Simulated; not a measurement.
# Bands of Sn along high-symmetry lines

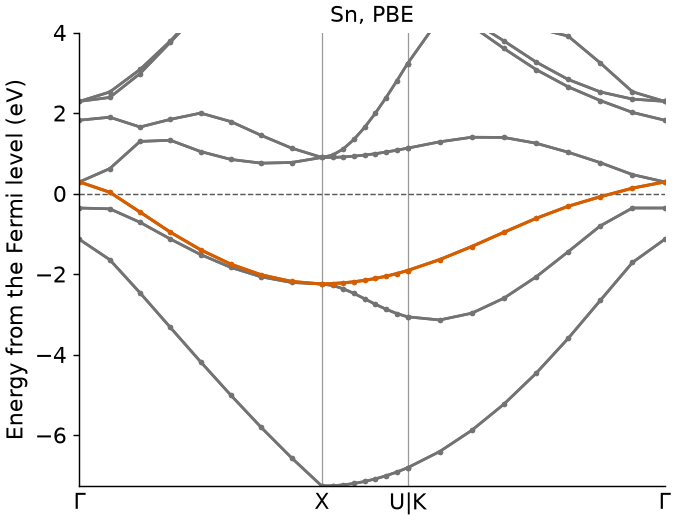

Sn, cubic, space group Fd3̄m (No. 227), a = 6.655 Å. These bands were calculated with the PBE functional and spin–orbit coupling (a plane-wave cutoff of 420 eV and 12 × 12 × 12 k-points). Dots are the computed points. Zero is the Fermi level.

There is no gap: one band passes through the Fermi level on the path, each holding both spins. It runs from −2.24 eV at X to 0.29 eV at Γ.

The run (SCF and bands, PBE, spin-orbit, Sn, 2 atoms, k-mesh 12×12×12, cutoff 420 eV) took 7.8 s on 4 threads of AMD EPYC 9B14 (Zen 4), shared host.
